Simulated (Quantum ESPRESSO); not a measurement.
# Electron bands of SrTiO₃

Tausonite (SrTiO₃), cubic, space group Pm3̄m (No. 221), a = 3.905 Å. The bands below were calculated in Quantum ESPRESSO with the PBE functional (a plane-wave cutoff of 1034 eV). Dots are the computed points. Zero is the top of the valence band.

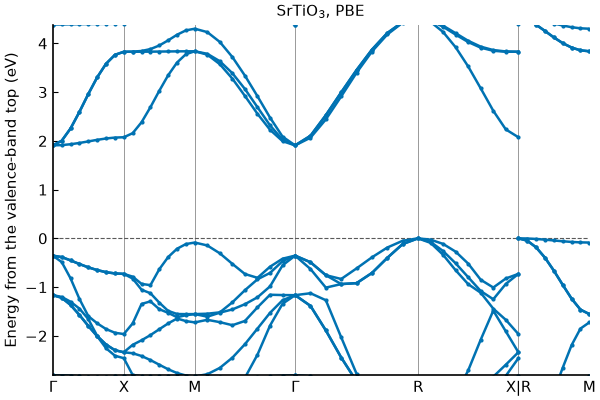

On the lines shown, the highest filled state is at R, the lowest empty one at Γ. The gap between them is 1.91 eV and indirect; the smallest vertical gap is 2.26 eV, at Γ. PBE as a rule gives too small a gap, so the measured one is probably larger.

Measured cost of this study's runs, whether or not they are used above (Quantum ESPRESSO's pw.x, PBE, SrTiO3, 5 atoms, cutoff 76 Ry), all on 4 MPI ranks of Arm Neoverse V1, shared host:

| run | k-mesh | wall time |
| --- | --- | --- |
| SCF | 6×6×6 | 15 s |
| bands at fixed density | – | 10 s |

Each time is that of one step. Some steps read the files of earlier runs, which need not all be listed here.

[This study's Quantum ESPRESSO runs used version 7.5.]
